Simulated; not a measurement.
# Quasi-harmonic thermodynamics of BeS (F-43m)

Aim: the lattice, expansion, heat capacity and bulk modulus of BeS as it warms.

Measurements to reproduce:
- heat capacity C_P per formula unit 34.2 J/mol/K and bulk modulus 105 GPa near room temperature (given in “High-Throughput Prediction of Finite-Temperature Properties using the Quasi-Harmonic Approximation”, 2016, arXiv:1603.06924)

Program: an electronic-structure code. Level of theory: DFT PBE+D3(BJ), scalar-relativistic, plane waves, PAW. Results are calculated unless marked as measured.

The database entry behind the starting cell differs from later determinations by our own check (0.1 to 0.3 % short, probably kX units), so it need not match the best structure at ambient conditions.

## 1. Starting point

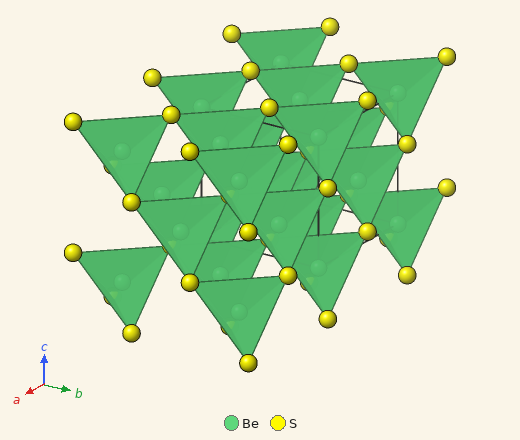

The cell as given, from a free direction (beryllium green, sulfur yellow). 2×1×1 cells are drawn. This picture shows the conventional cell, with its axes. Some periodic images of atoms are drawn too.

## 2. A first coarse run

A cheap single point shows whether the cell is a metal or an insulator and how far it is from rest; that sets the k-mesh and the occupations of what follows.

The input, input.yaml:

```yaml
crystal:
  lattice:
    - [0.0, 2.425, 2.425]
    - [2.425, 0.0, 2.425]
    - [2.425, 2.425, 0.0]
  atoms:
    - { symbol: Be, position: [0.0, 0.0, 0.0] }
    - { symbol: S, position: [0.25, 0.25, 0.25] }
kpoints:
  mp_grid: { grid: [6, 6, 6] }
hamiltonian:
  xc: pbe
  dispersion: d3bj
scf:
  occupations: { method: gaussian, width: 0.1 }
output:
  forces: true
  stress: true
  eigenvalues: true
```

Command:

```sh
dft run input.yaml --threads 4 --pin off --max-ram 8192MiB --backend cpu --events-out ev --progress --plain --runs-dir out
```

Numbers of over 12 decimals in the logs are rounded to 6 here.

The log of the run:

```text
Engine: dft, aarch64-unknown-linux-gnu
Pseudopotentials: kind: paw
Pseudopotential: Be, paw, valence charge 2, recommended cutoff 420 eV (normal), Be.paw
Pseudopotential: S, paw, valence charge 6, recommended cutoff 420 eV (normal), S.paw
Functional definition: PBE
  parameter kappa = 0.804
  parameter beta = 0.066725
  exchange = pbe_x(kappa = kappa, mu = beta*pi^2/3)
  correlation = pbe_c(beta = beta)
Crystal: 2 atoms, lattice volume = 28.521 Å³
Basis set: ecut = 420 eV, 537 PW (Γ), exchange–correlation on 48×48×48 points (8 copies of the dense FFT grid, shifted against one another)
Bands: 8, of which v1, the nominal top of the filled ones, is band 4 counted from 1 (3 counted from 0)
Symmetry: 24 space group operations
Space group: F-43m (ITA 216), of the structure as read, at distance tolerance 3.1e-5 Å
k-points: 16 of 216 (time reversal used)
Non-local potential: Be, projectors of the file, l = 0: 2, l = 1: 2, l = 2: 1
Non-local potential: S, projectors of the file, l = 0: 2, l = 1: 2, l = 2: 2
PAW form: soft (Blöchl's): semilocal exchange-correlation on the pseudo side does not see the compensation charge
PAW one-centre angular grid: Be, 110 points (default); XC on 64 Gauss nodes
PAW one-centre angular grid: S, 110 points (default); XC on 64 Gauss nodes
Initial density: superposition of atomic densities (neutral atoms: chi_scale 0, normalization atom), corrected by the library's trained network
Initial wavefunctions: pseudopotential atomic-orbital guess
Functional: x = pbe(κ = 0.804, μ = 0.219515), c = pbe(β = 0.066725)
SCF iter   1: F=—  HF=-997.563797 eV  |F-HF|=—  |Δ(HF+E_count)|=         —  Δρ=7.33e-4  dr2=1.46e-4  ethr=1.77e-3  ⟨swp⟩=5.2  Hψ=1047  notcnv=0
preconditioner: auto → none  [insulator: Δε(μ)=3.109 eV  Ē_g=12.793 eV  σ=0.100 eV  W_gap=1.00  n_scr=0 (ndim 8)  ℏωp=19.7 eV  f_vac=0.000  D(μ)=0.00/eV (n_scr^D=0)  ε∞_Penn≈3.4]
SCF iter   2: F=—  HF=-997.563374 eV  |F-HF|=—  |Δ(HF+E_count)|=   4.22e-4  Δρ=4.39e-4  dr2=4.72e-5  ethr=1.82e-6  ⟨swp⟩=2.3  Hψ=317  notcnv=0
SCF iter   3: F=—  HF=-997.563414 eV  |F-HF|=—  |Δ(HF+E_count)|=   3.96e-5  Δρ=1.68e-4  dr2=3.18e-6  ethr=5.90e-7  ⟨swp⟩=2.2  Hψ=183  notcnv=0
SCF iter   4: F=—  HF=-997.563443 eV  |F-HF|=—  |Δ(HF+E_count)|=   2.91e-5  Δρ=5.78e-5  dr2=5.45e-7  ethr=3.97e-8  ⟨swp⟩=2.4  Hψ=186  notcnv=0
iter 5 did not close the SCF: its close was put off for the readings that it lacked (scf_convergence_deferred on its scf_iter line)
SCF iter   5: F=-997.563448 eV  HF=-997.563448 eV  |F-HF|=4.22e-8  |Δ(HF+E_count)|=   4.67e-6  Δρ=1.61e-5  dr2=8.36e-8  ethr=6.81e-9  ⟨swp⟩=2.5  Hψ=193  notcnv=0
SCF iter   6: F=-997.563448 eV  HF=-997.563448 eV  |F-HF|=1.10e-9  |Δ(HF+E_count)|=   7.08e-8  Δρ=2.69e-6  dr2=2.50e-9  ethr=1.05e-9  ⟨swp⟩=2.2  Hψ=461  notcnv=0
SCF 1 converged in 6 iterations: F = -997.563448 eV  dr2 = 2.50e-9
  greatest PAW one-centre occupation: 0.849 electrons in one spin orbital (limit 2), on the S atom at site 1 (counted from 0), in its partial waves of l = 0
SCF converged after 6 iterations
Free energy (F): -997.563448 eV
Harris-Foulkes:  -997.563448 eV  (|F-HF|=1.10e-9)
Internal energy: -997.563448 eV  (E = F + TS)
E sigma→0 (E₀):  -997.563448 eV
Fermi energy:    6.896060 eV
--- Per-component energies (eV) ---
  E_band       = 1.506428
  E_kinetic    = 128.379416
  E_local      = -115.677071  (includes V_loc(G=0)·N_el)
  E_nonlocal   = 32.782271
  E_hartree    = 35.649793
  E_xc         = -117.326546
  E_vxc        = -108.855831  (∫ρ·V_xc dr)
  E_paw        = -659.948053  (= ΣΔE_a)
  E_vpaw       = -6.421682  (= ΣTr[D̂ρ^β])
  E_aug_tail   = 0.000001  (compensation charges beyond the density's cutoff)
  E_ewald      = -300.820390
  E_disp       = -0.602868  (pairwise vdW)
  E_smearing   = -0.000000  (= −TS)
  E_closure    = -0.000000  (closes the sum)
  Σ components = -997.563448   (vs F -997.563448, Δ=0.00e0)
--- Forces (eV/Å), atoms counted from 1 ---
  atom   1  Be     0.00000000    -0.00000000    -0.00000000
  atom   2  S      0.00000000    -0.00000000     0.00000000
  max |Σ_I F_I| component: 3.54e-16 eV/Å
--- Stress (GPa, compression-positive) ---
       -1.991950       0.000000       0.000000
       -0.000000      -1.991950       0.000000
        0.000000       0.000000      -1.991950
  P = ⅓ Tr σ = -1.9920 GPa (-19.920 kbar)
--- Band table (eV; the first three rows and the last of 16) ---
  k-point 0: bands = ["-8.3501", "5.3417", "5.3417", "5.3417", "10.9922", "10.9922", "10.9922", "11.2289"]
  k-point 1: bands = ["-8.0395", "3.4529", "5.0156", "5.0156", "10.9207", "11.5556", "11.5556", "13.2017"]
  k-point 2: bands = ["-7.2645", "0.7821", "4.5123", "4.5123", "10.8474", "11.9778", "11.9778", "15.7373"]
  k-point 15: bands = ["-6.1562", "0.7428", "1.9243", "2.1509", "10.4835", "11.9839", "15.3478", "15.7699"]
```

The job ended after 0.26 s (4 threads of Arm Neoverse V2, shared host; peak memory 0.25 GiB).

In the SCF lines HF is the Harris–Foulkes energy and dr2 the Hartree energy of the density residual, in eV; the loop may stop once dr2 is under the threshold and the program's other checks hold. Hψ counts applications of the Hamiltonian.

A gap read on the k-mesh alone can miss the band edges.

Numbers from this step:

| Item | Value |
| --- | --- |
| pressure | -1.992 GPa |
| gap on the k-mesh | 3.109 eV |
| volume per atom | 14.26 Å³ |

The start is under -2.0 GPa at this level and looks like an insulator or semiconductor on this mesh.

## 3. Relaxation

Phonons are second derivatives about a minimum, so cell and atoms are relaxed first, inside the symmetry of the start.

input.yaml, the sections that differ from step 2:

```yaml
kpoints:
  mp_grid: { grid: [8, 8, 8] }
scf:
  occupations: { method: gaussian, width: 0.02 }
relax:
  adjacent_minimum: "off"
  f_tol: 0.005
  max_steps: 80
  cell: { stress_tol: 0.05 }
# crystal, hamiltonian, output: as in step 2
```

The log of the run:

```text
[...]
Crystal: 2 atoms, lattice volume = 28.521 Å³
Basis set: ecut = 420 eV, 537 PW (Γ), exchange–correlation on 48×48×48 points (8 copies of the dense FFT grid, shifted against one another)
Bands: 8, of which v1, the nominal top of the filled ones, is band 4 counted from 1 (3 counted from 0)
Symmetry: 24 space group operations
[...]
k-points: 29 of 512 (time reversal used)
[...]
SCF iter   1: F=—  HF=-997.566514 eV  |F-HF|=—  |Δ(HF+E_count)|=         —  Δρ=7.58e-4  dr2=1.58e-4  ethr=1.77e-3  ⟨swp⟩=5.6  Hψ=1930  notcnv=0
[...]
SCF iter   6: F=-997.566127 eV  HF=-997.566127 eV  |F-HF|=4.93e-10  |Δ(HF+E_count)|=   1.04e-8  Δρ=1.58e-6  dr2=8.49e-10  ethr=6.11e-10  ⟨swp⟩=2.1  Hψ=824  notcnv=0
SCF 1 converged in 6 iterations: F = -997.566127 eV  dr2 = 8.49e-10
[...]
relax step   1: F+E_penalty+E_count = -997.56612669 eV  Δ(F+E_penalty+E_count) = +0.000e0 eV  max|allowed force component| = 1.752e-16 eV/Å  Δτ_max = 0.0000 Å  P = -2.030 GPa  Ω = 28.521 Å³  (6 SCF iters, dr2 threshold 1.00e-7 eV, accepted)
Crystal: 2 atoms, lattice volume = 28.174 Å³
[...]
iter 1 solved again at ethr=4.54e-6 eV; its pass at ethr=3.10e-3 eV (dr2=3.63e-4 eV) is discarded
[...]
SCF iter   4: F=-997.569305 eV  HF=-997.569305 eV  |F-HF|=8.79e-8  |Δ(HF+E_count)|=   7.72e-8  Δρ=2.22e-5  dr2=8.73e-8  ethr=2.50e-9  ⟨swp⟩=5.5  Hψ=1209  notcnv=0
SCF 2 converged in 4 iterations: F = -997.569305 eV  dr2 = 8.73e-8
relax step   2: F+E_penalty+E_count = -997.56930520 eV  Δ(F+E_penalty+E_count) = -3.179e-3 eV  max|allowed force component| = 4.742e-17 eV/Å  Δτ_max = 0.0000 Å  P = -0.873 GPa  Ω = 28.174 Å³  energy of the carried Pulay correction = +2.331e-5 eV  (4 SCF iters, dr2 threshold 2.00e-7 eV, accepted)
Crystal: 2 atoms, lattice volume = 27.918 Å³
[...]
SCF iter   4: F=-997.570007 eV  HF=-997.570007 eV  |F-HF|=5.33e-8  |Δ(HF+E_count)|=   8.91e-8  Δρ=1.70e-5  dr2=5.16e-8  ethr=2.50e-9  ⟨swp⟩=5.1  Hψ=1195  notcnv=0
SCF 3 converged in 4 iterations: F = -997.570007 eV  dr2 = 5.16e-8
[...]
relax step   3: F+E_penalty+E_count = -997.57000690 eV  Δ(F+E_penalty+E_count) = -7.017e-4 eV  max|allowed force component| = 9.483e-17 eV/Å  Δτ_max = 0.0000 Å  P = +0.025 GPa  Ω = 27.918 Å³  energy of the carried Pulay correction = +4.071e-5 eV  (4 SCF iters, dr2 threshold 2.00e-7 eV, accepted)
[...]
SCF iter   1: F=—  HF=-997.569947 eV  |F-HF|=—  |Δ(HF+E_count)|=         —  Δρ=1.96e-5  dr2=5.92e-8  ethr=8.17e-7  ⟨swp⟩=2.4  Hψ=2556  notcnv=0
eigensolver tolerance schedule: the retry pair's looser diagonalisation over-reported the residual by 1102.64 of it (diagonalisation noise at 0.41 of the residual, at the tolerance the schedule requests for it); recorded, not acted on — ethr = c·dr2/N_el stays at c = 1.0e-1
[...]
SCF iter   2: F=—  HF=-997.569970 eV  |F-HF|=—  |Δ(HF+E_count)|=   2.24e-5  Δρ=1.01e-5  dr2=1.47e-8  ethr=7.40e-10  ⟨swp⟩=2.0  Hψ=346  notcnv=0
[...]
SCF iter   4: F=-997.569970 eV  HF=-997.569970 eV  |F-HF|=1.76e-11  |Δ(HF+E_count)|=  5.16e-10  Δρ=2.92e-7  dr2=1.35e-11  ethr=1.00e-12  ⟨swp⟩=4.9  Hψ=1085  notcnv=0
SCF 4 converged in 4 iterations: F = -997.569970 eV  dr2 = 1.35e-11
relax step   4: F+E_penalty+E_count = -997.56996967 eV  Δ(F+E_penalty+E_count) = +3.723e-5 eV  max|allowed force component| = 6.129e-17 eV/Å  Δτ_max = 0.0000 Å  P = +0.023 GPa  Ω = 27.918 Å³  stress off target by 2.29e-2 GPa  SCF on the basis re-selected at this cell (its energy is not comparable with the rows above)  (4 SCF iters)
basis re-selected at this cell: Δ(F+E_penalty+E_count) = +3.723e-5 eV, ΔP = -0.002 GPa vs the last step (what re-selecting the basis moved, of the pressure what is left beyond the Pulay correction that the steps carried, after the strain that the cell walked since its last selection, with what the two solves' SCF thresholds leave and, on support functions, any second-order correction that the steps lacked; it is no m [...]
SCF converged after 4 iterations
Free energy (F): -997.569970 eV
[...]
Internal energy: -997.569970 eV  (E = F + TS)
E sigma→0 (E₀):  -997.569970 eV
Fermi energy:    7.118919 eV
[...]
--- Stress (GPa, compression-positive) ---
        0.022891      -0.000000      -0.000000
       -0.000000       0.022891       0.000000
       -0.000000       0.000000       0.022891
  P = ⅓ Tr σ = 0.0229 GPa (0.229 kbar)
--- Band table (eV; the first three rows and the last of 29) ---
[...]
--- Relaxed structure (3 steps of the walk, 3 accepted, 1 SCFs on fresh bases) ---
  F+E_penalty+E_count = -997.56996967 eV   max|allowed force component| = 6.129e-17 eV/Å   (the final SCF, on the basis selected at the relaxed cell)
  cell:  # Å, volume = 27.9183 Å³
    - [0, 2.407797, 2.407797]
    - [2.407797, 0, 2.407797]
    - [2.407797, 2.407797, 0]
  atoms:
    - { symbol: Be, position: [0, 0, 0] }
    - { symbol: S, position: [0.25, 0.25, 0.25] }
```

It took 1.2 s on 4 threads; peak memory 0.28 GiB; 3.7 s of CPU time.

Relaxation path:

| step | energy less that of the first step (eV) | largest force component (eV/Å) | pressure (GPa) | volume (Å³) |
| --- | --- | --- | --- | --- |
| 1 | 0.0000 | 0.0000 | -2.03 | 28.52 |
| 2 | -0.0032 | 0.0000 | -0.87 | 28.17 |
| 3 | -0.0039 | 0.0000 | 0.03 | 27.92 |
| 4* | -0.0038 | 0.0000 | 0.02 | 27.92 |

Relaxation steps marked * repeat the geometry before them on a plane-wave basis chosen anew for their cell, so energy and pressure can jump there.

Forces are held to the 24 operations that the run works with; a distortion that breaks them can't arise in this run.

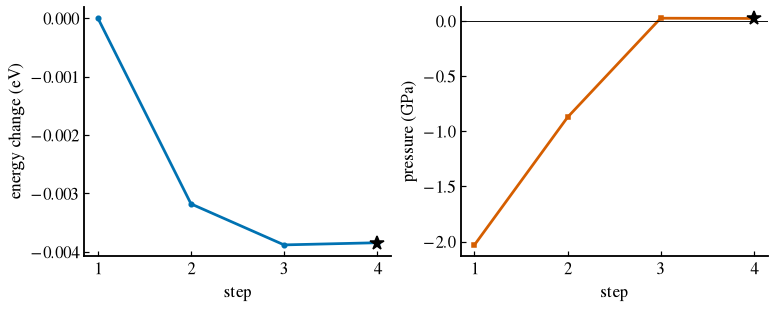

Energy and pressure along the relaxation. Stars mark steps on a basis chosen anew.

| conventional cell, symmetrised | before | after | change |
| --- | --- | --- | --- |
| a (Å) | 4.850 | 4.816 | -0.7 % |
| b (Å) | 4.850 | 4.816 | -0.7 % |
| c (Å) | 4.850 | 4.816 | -0.7 % |
| volume (Å³/atom) | 14.26 | 13.96 | -2.1 % |

Final coordinates:

```xyz
2
Lattice="0.0000 2.4078 2.4078 2.4078 0.0000 2.4078 2.4078 2.4078 0.0000" Properties=species:S:1:pos:R:3 pbc="T T T"
Be    0.0000    0.0000    0.0000
S     1.2039    1.2039    1.2039
```

This step gave:

```yaml
pressure: 0.02289 GPa
gap_on_the_k_mesh: 3.061 eV
volume_per_atom: 13.96 Å³
```

The relaxation ends with a pressure of 0.02 GPa.

## 4. Relaxing to small residual forces and stress

The relaxation is repeated with tighter thresholds on force and stress, since phonons are sensitive to what is left; a change of mesh or smearing in the input moves the cell too.

input.yaml, the sections that differ from step 3:

```yaml
crystal:
  lattice:
    - [0.0, 2.4077966045, 2.4077966045]
    - [2.4077966045, 0.0, 2.4077966045]
    - [2.4077966045, 2.4077966045, 0.0]
  atoms:
    - { symbol: Be, position: [0.0, 0.0, 0.0] }
    - { symbol: S, position: [0.25, 0.25, 0.25] }
scf:
  occupations: { method: fixed }
relax:
  adjacent_minimum: "off"
  f_tol: 0.001
  max_steps: 60
  cell: { stress_tol: 0.01 }
# kpoints, hamiltonian, output: as in step 3
```

The log of the run:

```text
[...]
Crystal: 2 atoms, lattice volume = 27.918 Å³
Basis set: ecut = 420 eV, 537 PW (Γ), exchange–correlation on 48×48×48 points (8 copies of the dense FFT grid, shifted against one another)
Bands: 8, of which v1, the nominal top of the filled ones, is band 4 counted from 1 (3 counted from 0)
Symmetry: 24 space group operations
[...]
k-points: 29 of 512 (time reversal used)
[...]
-0.000000       0.000000       0.009836
  P = ⅓ Tr σ = 0.0098 GPa (0.098 kbar)
--- Band table (eV; the first three rows and the last of 29) ---
[...]
--- Relaxed structure (2 steps of the walk, 2 accepted, 1 SCFs on fresh bases) ---
[...]
cell:  # Å, volume = 27.9220 Å³
    - [0, 2.407901, 2.407901]
    - [2.407901, 0, 2.407901]
    - [2.407901, 2.407901, 0]
  atoms:
    - { symbol: Be, position: [0, 0, 0] }
    - { symbol: S, position: [0.25, 0.25, 0.25] }
[key lines of the parts left out:]
SCF converged after 6 iterations
Free energy (F): -997.569970 eV
Fermi energy:    5.586999 eV
```

It took 0.88 s on 4 threads; peak memory 0.28 GiB; 2.8 s of CPU time.

Little changed from the start: no atom moved by 0.005 Å and no cell edge by 0.1 %.

Numbers from this step:

```
pressure : 0.009836 GPa
```

The residual pressure is 0.0098 GPa, small enough for phonons.

(Continued in part 2 of 2.)

[Logs are printed without paths, hosts, clocks, repeated set-up lines and the standing remarks that a program may print on its own settings, such as how far it seeks lower states.]

[Hosts, paths, dates, database ids (printed as entryN), source tags and the programs' standing remarks are cut or masked in the printed files.]

[A step with changed settings may run another functional than the one named; its input shows which.]
